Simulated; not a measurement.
# 1T-ZrS₂ bilayer: valence photoemission at four photon energies

1T-ZrS₂ bilayer, a = 3.630 Å in the plane. Calculated with the PBEsol functional (a plane-wave cutoff of 420 eV and 12 × 12 × 1 k-points). Each shell's density of states is weighted with its atomic cross section and broadened (Gaussian of 0.6 eV, Lorentzian of 0.2 eV growing by 0.08 eV per eV of depth). Atoms further below the surface count less.

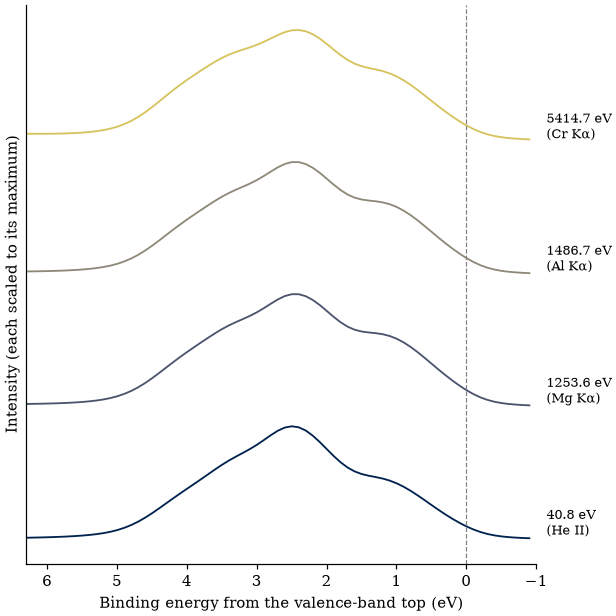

Shares of the plotted intensity:

| photon energy | S 3p (%) | Zr 4d (%) | S 3s (%) | Zr 5s (%) |
| --- | --- | --- | --- | --- |
| 40.8 eV (He II) | 43 | 54 | 2 | 0 |
| 1253.6 eV (Mg Kα) | 58 | 33 | 6 | 1 |
| 1486.7 eV (Al Kα) | 56 | 33 | 7 | 1 |
| 5414.7 eV (Cr Kα) | 46 | 24 | 19 | 6 |

The strongest peak in the plot stays near 2.5 eV at every photon energy. S 3s gives 2 % of the plotted intensity at 40.8 eV and 19 % at 5414.7 eV. Other strong lines lie outside the plot: S 3s at 11.5 eV (with 1253.6, 1486.7 and 5414.7 eV photons) and Zr 4p at 26.8 eV. With the lifetime broadening chosen here, their tails reach into the plot and count in the shares.

The levels are Kohn–Sham ones, so measured peaks can lie elsewhere, and satellites and background are missing.

The run (SCF, states at listed k-points, fields at the nuclei and DOS, PBEsol, ZrS2, 6 atoms, k-mesh 12×12×1, cutoff 420 eV) took 3.4 s on 8 threads of AMD EPYC 9B14 (Zen 4), shared host.
